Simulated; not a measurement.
# Magnetic order in a calculation of Gd₂InNi₂

Gd₂InNi₂ (space group Cmmm, No. 65). Collinear spins, PBEsol+U. Red arrows stand for moments up, blue ones for moments down; the arrows' direction in space is only a way to draw them. Other atoms are drawn small. Thin lines mark a cell that repeats in the calculation.

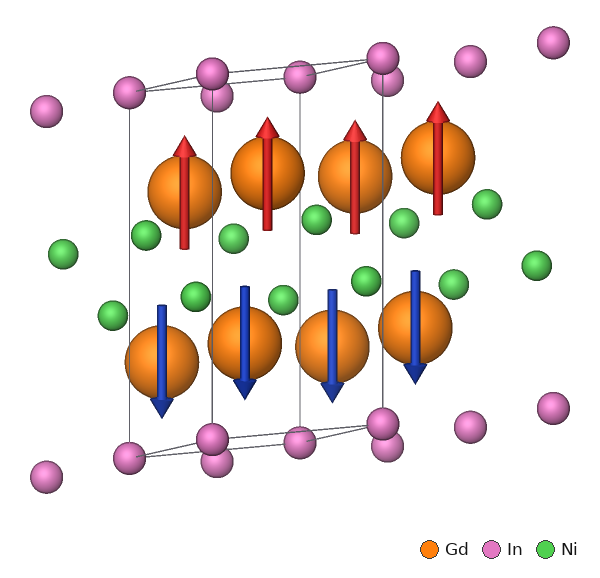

The Gd atoms carry 7.06 μB each, as the program attributes them to the atoms. Counted once each, as many moments point up as down, so the order is antiferromagnetic; the picture shows some atoms more than once. Seen from any one Gd atom, of the 4 Gd at 3.76 Å, 2 are parallel and 2 antiparallel; both Gd at 3.87 Å are parallel; the one Gd at 3.90 Å is antiparallel. One run doesn't tell whether another order has a lower energy.

Cost of the run (SCF, PBEsol+U, spin-polarised, Gd2InNi2, 5 atoms, k-mesh 10×10×10, cutoff 420 eV): 2.5 min of wall time on 4 threads of Arm Neoverse V1, shared host.
